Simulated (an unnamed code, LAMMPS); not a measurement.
## Charge trapping in glassy 83GeO2-8Al2O3-8SrO (mol %) (111 atoms)

Aim: add and remove one electron in glassy 83GeO2-8Al2O3-8SrO (mol %) (111 atoms), with atoms held and relaxed, and read trapping energy and localisation.

Method: Kohn-Sham DFT, PBE, PAW (set soft_1), plane waves, in the unnamed code.

## (1) The structure

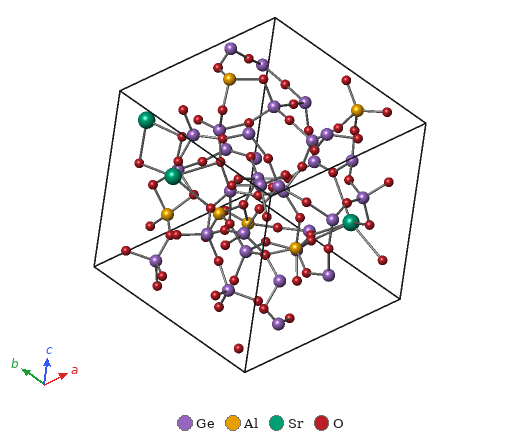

The starting structure, seen from a free direction (germanium purple, aluminium orange, strontium teal, oxygen red). Bonds to atoms that aren't drawn are left out. Some periodic images of atoms are drawn too.

The cell holds 111 atoms: 30 Ge, 6 Al, 3 Sr and 72 O. Its edges and angles: a = 11.866 Å, b = 11.866 Å, c = 11.866 Å, α = 90.0°, β = 90.0°, γ = 90.0°. 111 atoms (30 Ge, 6 Al, 3 Sr, 72 O) placed at random at 3.7 g/cm³, melted at 4000 K for 10 ps at fixed volume with the Morse and Coulomb pair potential with partial charges (Pedone, Malavasi, Menziani, Cormack and Segre, J. Phys. Chem. B 110, 11780 (2006)). Quenched from 4000 K to 300 K at 10 K/ps and fixed volume, held 10 ps at zero pressure.

Limits known from the start: The quench rate of 10 K/ps is orders of magnitude faster than experiment, which tends to freeze in extra defects. The network of bonds at the start is that of the classical potential that made the cell, and needn't be the one that DFT or experiment would give. Only the Γ point is sampled, in a cell whose shortest periodic width is 12 Å.

## (2) Single point at the start

A single point comes first, to see the forces before anything moves.

input.yaml reads:

```yaml
crystal:
  lattice:
    - [11.8657, 0.0, 0.0]
    - [0.0, 11.8657, 0.0]
    - [0.0, 0.0, 11.8657]
  atoms:
    - { symbol: Ge, position: [0.90803, 0.95387, 0.79632] }
    - { symbol: Ge, position: [0.45859, 0.49842, 0.1966] }
    - { symbol: Ge, position: [0.49212, 0.03427, 0.64225] }
    - { symbol: Ge, position: [0.18362, 0.67884, 0.86512] }
    - { symbol: Ge, position: [0.99534, 0.98788, 0.20902] }
    - { symbol: Ge, position: [0.66671, 0.37828, 0.8113] }
    - { symbol: Ge, position: [0.92193, 0.34288, 0.61257] }
    - { symbol: Ge, position: [0.47953, 0.99758, 0.35384] }
    - { symbol: Ge, position: [0.35063, 0.26569, 0.75236] }
    - { symbol: Ge, position: [0.29679, 0.44497, 0.96683] }
    - { symbol: Ge, position: [0.57054, 0.21167, 0.98836] }
    - { symbol: Ge, position: [0.18896, 0.0349, 0.41951] }
    - { symbol: Ge, position: [0.11555, 0.73415, 0.14417] }
    - { symbol: Ge, position: [0.18282, 0.32999, 0.19224] }
    - { symbol: Ge, position: [0.92128, 0.56843, 0.47227] }
    - { symbol: Ge, position: [0.69235, 0.39748, 0.16832] }
    - { symbol: Ge, position: [0.31399, 0.11346, 0.07623] }
    - { symbol: Ge, position: [0.93237, 0.68592, 0.73361] }
    - { symbol: Ge, position: [0.52833, 0.38587, 0.57734] }
    - { symbol: Ge, position: [0.76391, 0.97469, 0.36373] }
    - { symbol: Ge, position: [0.92078, 0.53666, 0.09778] }
    - { symbol: Ge, position: [0.43752, 0.62746, 0.47168] }
    - { symbol: Ge, position: [0.18697, 0.51072, 0.40113] }
    - { symbol: Ge, position: [0.45828, 0.76469, 0.72675] }
    - { symbol: Ge, position: [0.68522, 0.96618, 0.97438] }
    - { symbol: Ge, position: [0.16326, 0.27093, 0.55992] }
    - { symbol: Ge, position: [0.70669, 0.70655, 0.38372] }
    - { symbol: Ge, position: [0.6729, 0.64379, 0.8433] }
    - { symbol: Ge, position: [0.06331, 0.12465, 0.96218] }
    - { symbol: Ge, position: [0.76261, 0.10637, 0.61109] }
    - { symbol: Al, position: [0.50395, 0.7887, 0.98313] }
    - { symbol: Al, position: [0.32279, 0.88546, 0.23103] }
    - { symbol: Al, position: [0.72212, 0.73926, 0.10242] }
    - { symbol: Al, position: [0.52651, 0.2598, 0.33071] }
    - { symbol: Al, position: [0.50611, 0.73292, 0.25154] }
    - { symbol: Al, position: [0.94114, 0.37236, 0.87339] }
    - { symbol: Sr, position: [0.1902, 0.76955, 0.57292] }
    - { symbol: Sr, position: [0.87128, 0.25055, 0.3384] }
    - { symbol: Sr, position: [0.20443, 0.99117, 0.75341] }
    - { symbol: O, position: [0.47375, 0.12783, 0.29142] }
    - { symbol: O, position: [0.31858, 0.97531, 0.11255] }
    - { symbol: O, position: [0.5757, 0.27581, 0.85807] }
    - { symbol: O, position: [0.28868, 0.60156, 0.45166] }
    - { symbol: O, position: [0.45299, 0.85671, 0.30696] }
    - { symbol: O, position: [0.4176, 0.35893, 0.66361] }
    - { symbol: O, position: [0.72035, 0.88542, 0.08792] }
    - { symbol: O, position: [0.21082, 0.11443, 0.96544] }
    - { symbol: O, position: [0.25858, 0.20793, 0.17332] }
    - { symbol: O, position: [0.05507, 0.57931, 0.41104] }
    - { symbol: O, position: [0.64516, 0.70781, 0.9725] }
    - { symbol: O, position: [0.7935, 0.9427, 0.88671] }
    - { symbol: O, position: [0.46554, 0.01051, 0.50359] }
    - { symbol: O, position: [0.2335, 0.77208, 0.21932] }
    - { symbol: O, position: [0.93587, 0.64276, 0.59859] }
    - { symbol: O, position: [0.56954, 0.70406, 0.43838] }
    - { symbol: O, position: [0.78194, 0.83339, 0.39976] }
    - { symbol: O, position: [0.97161, 0.39778, 0.73142] }
    - { symbol: O, position: [0.54751, 0.28033, 0.48262] }
    - { symbol: O, position: [0.63922, 0.50948, 0.86155] }
    - { symbol: O, position: [0.78415, 0.06107, 0.47478] }
    - { symbol: O, position: [0.83168, 0.44678, 0.16572] }
    - { symbol: O, position: [0.33464, 0.34022, 0.87246] }
    - { symbol: O, position: [0.08443, 0.01506, 0.31652] }
    - { symbol: O, position: [0.62712, 0.98622, 0.34472] }
    - { symbol: O, position: [0.003, 0.24558, 0.91435] }
    - { symbol: O, position: [0.66704, 0.10603, 0.98795] }
    - { symbol: O, position: [0.44209, 0.16226, 0.02627] }
    - { symbol: O, position: [0.41472, 0.69284, 0.6076] }
    - { symbol: O, position: [0.94707, 0.8338, 0.7416] }
    - { symbol: O, position: [0.65873, 0.72862, 0.24186] }
    - { symbol: O, position: [0.17488, 0.39818, 0.4974] }
    - { symbol: O, position: [0.03611, 0.61292, 0.16419] }
    - { symbol: O, position: [0.16613, 0.96375, 0.54064] }
    - { symbol: O, position: [0.01462, 0.07043, 0.08736] }
    - { symbol: O, position: [0.40468, 0.131, 0.72026] }
    - { symbol: O, position: [0.95596, 0.47814, 0.97492] }
    - { symbol: O, position: [0.21867, 0.16967, 0.47402] }
    - { symbol: O, position: [0.86212, 0.01941, 0.26642] }
    [... 27 atom lines left out ...]
    - { symbol: O, position: [0.44796, 0.3721, 0.25971] }
    - { symbol: O, position: [0.13961, 0.724, 0.99862] }
    - { symbol: O, position: [0.81106, 0.24833, 0.60688] }
    - { symbol: O, position: [0.60405, 0.51487, 0.18143] }
    - { symbol: O, position: [0.79434, 0.34411, 0.85123] }
    - { symbol: O, position: [0.46096, 0.90434, 0.70054] }
kpoints:
  mp_grid: { grid: [1, 1, 1] }
hamiltonian:
  xc: pbe
  pseudopotentials: { kind: paw, paw: { folder: soft_1 } }
scf:
  occupations: { method: fixed }
output:
  forces: true
```

Started as:

```sh
$ dft run input.yaml --threads 4 --pin off --max-ram 8192MiB --backend cpu --events-out ev --progress --plain --runs-dir out
```

Numbers of over 12 decimals in the logs are rounded to 6 here.

The program printed:

```text
Engine: dft, aarch64-unknown-linux-gnu
Pseudopotentials: kind: paw
Pseudopotential: Ge, paw, valence charge 14, recommended cutoff 420 eV (normal), soft_1/Ge.paw
Pseudopotential: Al, paw, valence charge 3, recommended cutoff 420 eV (normal), soft_1/Al.paw
Pseudopotential: Sr, paw, valence charge 10, recommended cutoff 420 eV (normal), soft_1/Sr.paw
Pseudopotential: O, paw, valence charge 6, recommended cutoff 420 eV (normal), soft_1/O.paw
[... 5 lines on functional and potentials left out ...]
Crystal: 111 atoms, lattice volume = 1670.629 Å³
Basis set: ecut = 420 eV, 32675 PW (Γ), exchange–correlation on 160×160×160 points (8 copies of the dense FFT grid, shifted against one another)
Bands: 561, of which v1, the nominal top of the filled ones, is band 450 counted from 1 (449 counted from 0)
Symmetry: 1 space group operations
Space group: P1 (ITA 1), of the structure as read, at distance tolerance 1.2e-4 Å
k-points: 1
[... 9 lines on functional and potentials left out ...]
Initial density: superposition of atomic densities (chi_scale 0.1, normalization cell, long waves kept (reshape's long-wave potential 0.84 eV rms))
Initial wavefunctions: pseudopotential atomic-orbital guess
Functional: x = pbe(κ = 0.804, μ = 0.219515), c = pbe(β = 0.066725)
SCF iter   1: F=—  HF=-183611.418761 eV  |F-HF|=—  |Δ(HF+E_count)|=         —  Δρ=1.01e-1  dr2=1.39e2  ethr=3.10e-3  ⟨swp⟩=7.0  Hψ=2091  notcnv=0  defer=108
preconditioner: auto → Resta (q_TF=auto, 2.461 Å⁻¹)  ε∞=2.7  [insulator: Δε(μ)=1.773 eV  Ē_g=21.062 eV  n_scr=436 (ndim 8)  ℏωp=27.2 eV  f_vac=0.125  ε∞_Penn≈2.7]
SCF iter   2: F=—  HF=-183574.792222 eV  |F-HF|=—  |Δ(HF+E_count)|=    3.66e1  Δρ=4.30e-2  dr2=1.90e1  ethr=3.10e-3  ⟨swp⟩=5.0  Hψ=1075  notcnv=0  defer=108
SCF iter   3: F=—  HF=-183570.494390 eV  |F-HF|=—  |Δ(HF+E_count)|=    4.30e0  Δρ=1.63e-2  dr2=4.23e0  ethr=2.12e-3  ⟨swp⟩=3.0  Hψ=1524  notcnv=0  defer=109
SCF iter   4: F=—  HF=-183569.890490 eV  |F-HF|=—  |Δ(HF+E_count)|=   6.04e-1  Δρ=5.65e-3  dr2=4.72e-1  ethr=4.70e-4  ⟨swp⟩=3.0  Hψ=912  notcnv=0  defer=109
SCF iter   5: F=—  HF=-183569.891237 eV  |F-HF|=—  |Δ(HF+E_count)|=   7.48e-4  Δρ=2.55e-3  dr2=9.97e-2  ethr=5.24e-5  ⟨swp⟩=2.0  Hψ=918  notcnv=0  defer=109
SCF iter   6: F=—  HF=-183569.939868 eV  |F-HF|=—  |Δ(HF+E_count)|=   4.86e-2  Δρ=1.31e-3  dr2=2.62e-2  ethr=1.11e-5  ⟨swp⟩=3.0  Hψ=914  notcnv=0  defer=109
SCF iter   7: F=—  HF=-183569.941778 eV  |F-HF|=—  |Δ(HF+E_count)|=   1.91e-3  Δρ=2.97e-4  dr2=1.87e-3  ethr=2.91e-6  ⟨swp⟩=2.0  Hψ=1049  notcnv=0  defer=109
SCF iter   8: F=—  HF=-183569.944473 eV  |F-HF|=—  |Δ(HF+E_count)|=   2.70e-3  Δρ=2.26e-4  dr2=7.58e-4  ethr=2.08e-7  ⟨swp⟩=2.0  Hψ=911  notcnv=0  defer=109
SCF iter   9: F=—  HF=-183569.944660 eV  |F-HF|=—  |Δ(HF+E_count)|=   1.87e-4  Δρ=4.75e-5  dr2=4.00e-5  ethr=8.42e-8  ⟨swp⟩=2.0  Hψ=814  notcnv=0  defer=108
SCF iter  10: F=—  HF=-183569.944903 eV  |F-HF|=—  |Δ(HF+E_count)|=   2.43e-4  Δρ=2.22e-5  dr2=7.49e-6  ethr=4.45e-9  ⟨swp⟩=2.0  Hψ=909  notcnv=0  defer=103
SCF iter  11: F=—  HF=-183569.944913 eV  |F-HF|=—  |Δ(HF+E_count)|=   9.34e-6  Δρ=2.24e-5  dr2=6.83e-6  ethr=8.32e-10  ⟨swp⟩=3.0  Hψ=920  notcnv=0  defer=103
SCF iter  12: F=—  HF=-183569.944912 eV  |F-HF|=—  |Δ(HF+E_count)|=   7.28e-7  Δρ=2.66e-6  dr2=1.24e-7  ethr=7.59e-10  ⟨swp⟩=3.0  Hψ=784  notcnv=0  defer=104
SCF iter  13: F=-183569.944912 eV  HF=-183569.944912 eV  |F-HF|=1.61e-8  |Δ(HF+E_count)|=   2.30e-7  Δρ=2.10e-6  dr2=6.26e-8  ethr=1.11e-11  ⟨swp⟩=5.0  Hψ=1733  notcnv=0
SCF 1 converged in 13 iterations: F = -183569.944912 eV  dr2 = 6.26e-8
  greatest PAW one-centre occupation: 0.999 electrons in one spin orbital (limit 2), on the Ge atom at site 21 (counted from 0), in its partial waves of l = 2
SCF converged after 13 iterations
Free energy (F): -183569.944912 eV
Harris-Foulkes:  -183569.944912 eV  (|F-HF|=1.61e-8)
Internal energy: -183569.944912 eV  (E = F + TS)
E sigma→0 (E₀):  -183569.944912 eV
Fermi energy:    4.444530 eV
--- Per-component energies (eV) ---
  E_band       = -8262.231687
  E_kinetic    = 15865.140112
  E_local      = -124079.694964  (includes V_loc(G=0)·N_el)
  E_nonlocal   = 11371.359026
  E_hartree    = 55117.005503
  E_xc         = -7993.749962
  E_vxc        = -9101.849904  (∫ρ·V_xc dr)
  E_paw        = -83340.759971  (= ΣΔE_a)
  E_vpaw       = -12551.273817  (= ΣTr[D̂ρ^β])
  E_aug_tail   = 0.057289  (compensation charges beyond the density's cutoff)
  E_ewald      = -50509.301945
  E_smearing   = -0.000000  (= −TS)
  E_closure    = 0.000000  (closes the sum)
  Σ components = -183569.944912   (vs F -183569.944912, Δ=0.00e0)
--- Forces (eV/Å), atoms counted from 1 ---
  atom   1  Ge    -2.76851480     2.90748040     2.85287722
  atom   2  Ge    -0.33163422    -1.56938467    -0.86883245
  atom   3  Ge    -0.13251270     0.86399483    -0.26730826
  atom   4  Ge    -1.38913151     2.16366452     0.56057519
  atom   5  Ge     0.71128100    -1.34314044    -2.24823788
  atom   6  Ge    -0.67607034     0.02359043    -1.17870393
  atom   7  Ge    -0.08646889    -1.90795685     1.76400347
  atom   8  Ge     0.24353812     1.26810127     2.22552470
  atom   9  Ge     1.26248259     0.82319184    -1.68207181
  atom  10  Ge    -0.54976967    -0.11161020     1.45660929
  atom  11  Ge     0.52742416    -0.04195211    -0.07997819
  atom  12  Ge    -0.64933471     1.86191821     0.00197886
  atom  13  Ge    -0.18864841    -0.40540623    -1.41034665
  atom  14  Ge    -1.29766358    -0.46748148    -0.54702937
[...]
atom 110  O      2.95364969    -0.90406912     0.90990754
  atom 111  O     -0.84117833     2.00805893     0.18003237
  max |Σ_I F_I| component: 9.05e-5 eV/Å
```

Run time: 38 s. Hardware: 4 threads of Arm Neoverse V1, shared host; peak memory 2.6 GiB; 2.4 min of CPU time.

Reading the cycles: dr2 is the Hartree energy of the density residual (eV), the measure of convergence; HF is the Harris–Foulkes estimate of the energy, which meets the free energy F at convergence.

The r.m.s. force at the start is 1.2 eV/Å.

## (3) Relaxation

The atoms are relaxed in the fixed cell, aiming at the force tolerance of the input.

input.yaml reads:

```yaml
crystal:
  lattice:
    - [11.8657, 0.0, 0.0]
    - [0.0, 11.8657, 0.0]
    - [0.0, 0.0, 11.8657]
  atoms:
    [... the 111 atom lines of step 2 ...]
kpoints:
  mp_grid: { grid: [1, 1, 1] }
hamiltonian:
  xc: pbe
  pseudopotentials: { kind: paw, paw: { folder: soft_1 } }
scf:
  occupations: { method: fixed }
output:
  forces: true
relax:
  f_tol: 0.05
  max_steps: 120
```

The program printed:

```text
[...]
Crystal: 111 atoms, lattice volume = 1670.629 Å³
Basis set: ecut = 420 eV, 32675 PW (Γ), exchange–correlation on 160×160×160 points (8 copies of the dense FFT grid, shifted against one another)
Bands: 561, of which v1, the nominal top of the filled ones, is band 450 counted from 1 (449 counted from 0)
Symmetry: 1 space group operations
[...]
k-points: 1
[...]
SCF iter   1: F=—  HF=-183611.418756 eV  |F-HF|=—  |Δ(HF+E_count)|=         —  Δρ=1.01e-1  dr2=1.39e2  ethr=3.10e-3  ⟨swp⟩=7.0  Hψ=2091  notcnv=0  defer=108
[...]
SCF iter   9: F=—  HF=-183569.944845 eV  |F-HF|=—  |Δ(HF+E_count)|=   1.71e-4  Δρ=4.75e-5  dr2=4.00e-5  ethr=8.42e-8  ⟨swp⟩=2.0  Hψ=814  notcnv=0  defer=109
SCF iter  10: F=-183569.944909 eV  HF=-183569.944903 eV  |F-HF|=5.35e-6  |Δ(HF+E_count)|=   5.82e-5  Δρ=2.18e-5  dr2=7.37e-6  ethr=4.44e-9  ⟨swp⟩=4.0  Hψ=1623  notcnv=0
SCF 1 converged in 10 iterations: F = -183569.944909 eV  dr2 = 7.37e-6
[...]
relax step   1: F+E_penalty+E_count = -183569.94490873 eV  Δ(F+E_penalty+E_count) = +0.000e0 eV  max|allowed force component| = 3.370e0 eV/Å  Δτ_max = 0.0000 Å  (10 SCF iters, dr2 threshold 6.25e-5 eV, accepted)
[...]
relax step   2: F+E_penalty+E_count = -183576.64885481 eV  Δ(F+E_penalty+E_count) = -6.704e0 eV  max|allowed force component| = 1.927e0 eV/Å  Δτ_max = 0.1949 Å  (7 SCF iters, dr2 threshold 1.00e-4 eV, accepted)
[...]
relax step   3: F+E_penalty+E_count = -183581.30719910 eV  Δ(F+E_penalty+E_count) = -4.658e0 eV  max|allowed force component| = 1.272e0 eV/Å  Δτ_max = 0.1948 Å  (8 SCF iters, dr2 threshold 1.00e-4 eV, accepted)
relax step   4: F+E_penalty+E_count = -183582.32517230 eV  Δ(F+E_penalty+E_count) = -1.018e0 eV  max|allowed force component| = 8.054e-1 eV/Å  Δτ_max = 0.2000 Å  (7 SCF iters, dr2 threshold 1.00e-4 eV, accepted)
relax step   5: F+E_penalty+E_count = -183582.83836174 eV  Δ(F+E_penalty+E_count) = -5.132e-1 eV  max|allowed force component| = 3.798e-1 eV/Å  Δτ_max = 0.1942 Å  (8 SCF iters, dr2 threshold 1.00e-4 eV, accepted)
relax step   6: F+E_penalty+E_count = -183582.98528922 eV  Δ(F+E_penalty+E_count) = -1.469e-1 eV  max|allowed force component| = 3.137e-1 eV/Å  Δτ_max = 0.2000 Å  (7 SCF iters, dr2 threshold 3.21e-5 eV, accepted)
relax step   7: F+E_penalty+E_count = -183583.03624793 eV  Δ(F+E_penalty+E_count) = -5.096e-2 eV  max|allowed force component| = 2.603e-1 eV/Å  Δτ_max = 0.1439 Å  (7 SCF iters, dr2 threshold 2.19e-5 eV, accepted)
relax step   8: F+E_penalty+E_count = -183583.04606269 eV  Δ(F+E_penalty+E_count) = -9.815e-3 eV  max|allowed force component| = 3.057e-1 eV/Å  Δτ_max = 0.1858 Å  (7 SCF iters, dr2 threshold 4.62e-5 eV, accepted)
relax step   9: F+E_penalty+E_count = -183583.10085379 eV  Δ(F+E_penalty+E_count) = -5.479e-2 eV  max|allowed force component| = 6.845e-2 eV/Å  Δτ_max = 0.0722 Å  (7 SCF iters, dr2 threshold 6.43e-5 eV, accepted)
relax step  10: F+E_penalty+E_count = -183583.10748084 eV  Δ(F+E_penalty+E_count) = -6.627e-3 eV  max|allowed force component| = 5.534e-2 eV/Å  Δτ_max = 0.0230 Å  (8 SCF iters, accepted)
relax step  11: F+E_penalty+E_count = -183583.08685446 eV  Δ(F+E_penalty+E_count) = +2.063e-2 eV  max|allowed force component| = 3.616e-1 eV/Å  Δτ_max = 0.2000 Å  (10 SCF iters, rejected (line search))
relax step  12: F+E_penalty+E_count = -183583.11503765 eV  Δ(F+E_penalty+E_count) = -7.557e-3 eV  max|allowed force component| = 4.881e-2 eV/Å  Δτ_max = 0.1000 Å  (9 SCF iters, accepted)
[...]
relax step  13: F+E_penalty+E_count = -183583.11743371 eV  Δ(F+E_penalty+E_count) = -2.396e-3 eV  max|allowed force component| = 3.700e-2 eV/Å  Δτ_max = 0.0666 Å  (9 SCF iters, accepted)
SCF converged after 9 iterations
Free energy (F): -183583.117434 eV
[...]
Internal energy: -183583.117434 eV  (E = F + TS)
E sigma→0 (E₀):  -183583.117434 eV
Fermi energy:    3.636770 eV
[...]
Σ components = -183583.117434   (vs F -183583.117434, Δ=0.00e0)
--- Forces (eV/Å), atoms counted from 1 ---
  atom   1  Ge     0.01305025     0.00485658    -0.00599979
  atom   2  Ge    -0.01301955     0.00153969     0.00106256
  atom   3  Ge     0.03700346    -0.00264810     0.00061801
  atom   4  Ge    -0.00058131     0.00747982     0.01623362
[...]
atom 111  O     -0.00256594    -0.00313638    -0.01114229
  max |Σ_I F_I| component: 4.69e-5 eV/Å
--- Relaxed structure (13 steps of the walk, 12 accepted, 0 SCFs on fresh bases) ---
  F+E_penalty+E_count = -183583.11743371 eV   max|allowed force component| = 3.700e-2 eV/Å
  atoms:
    - { symbol: Ge, position: [0.901138, 0.956898, 0.803592] }
    - { symbol: Ge, position: [0.461954, 0.486311, 0.206538] }
    - { symbol: Ge, position: [0.495737, 0.042318, 0.641468] }
    - { symbol: Ge, position: [0.167546, 0.685140, 0.868607] }
[...]
- { symbol: O, position: [0.449934, 0.914380, 0.706313] }
```

The job ended after 5 min (4 threads; peak memory 2.6 GiB).

The relaxation converged after 13 steps, 13.2 eV below its start, with a largest force component of 0.037 eV/Å.

(Part 1 of 4 ends here.)

[Logs are printed without paths, hosts, clocks, repeated set-up lines and the standing remarks that a program may print on its own settings, such as how far it seeks lower states.]

[Hosts, paths, dates, database ids (printed as entryN), source tags and the programs' standing remarks are cut or masked in the printed files.]
